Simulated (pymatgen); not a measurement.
# X-ray and neutron powder patterns of In₃GaN₄

In₃GaN₄, trigonal, space group P3m1 (No. 156), with a = 3.493 Å and c = 11.355 Å (computed by DFT). The two patterns below are simulations from the same structure, for Cu Kα₁ radiation (1.5406 Å) and neutrons of 1.5402 Å (without magnetic scattering). The axis d doesn’t depend on the wavelength, so lines of the same planes stand at the same place.

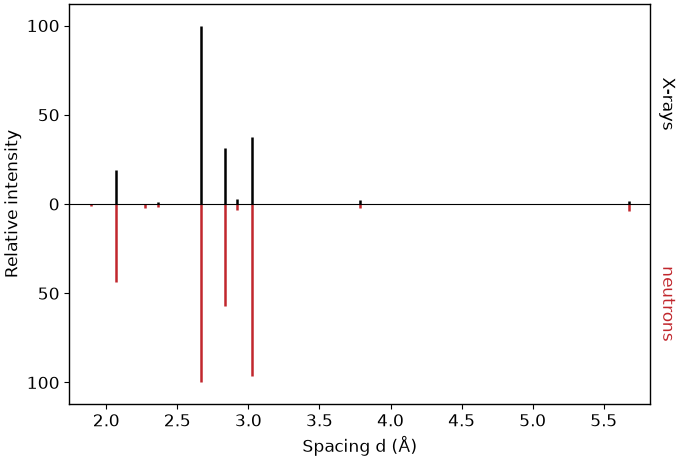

(102), at d = 2.670 Å, is the strongest line with both in the range shown. (100) goes from 37 % with X-rays to 96 % with neutrons. X-rays scatter from electrons, so In with 49 of them outweighs N with 7, and the atoms' scattering falls off towards small d. Neutrons scatter from nuclei, without such a fall-off, and with scattering lengths that have nothing to do with the number of electrons: 4.1 fm for In, 7.3 fm for Ga and 9.4 fm for N. The X-ray pattern was computed with B factors of 0.5 to 1.0 Å², the neutron pattern with B factors of 0.8 to 1.4 Å². Both patterns are scaled to their strongest line in the range shown; lines under about 0.5 % are missing. The run says nothing on whether this crystal structure is the stable one.

Run times and hardware (pymatgen, In3GaN4), all on 1 thread of Arm Neoverse V1, shared host:

| run | wall time |
| --- | --- |
| X-ray powder pattern | 1.6 s |
| neutron powder pattern | 1.6 s |
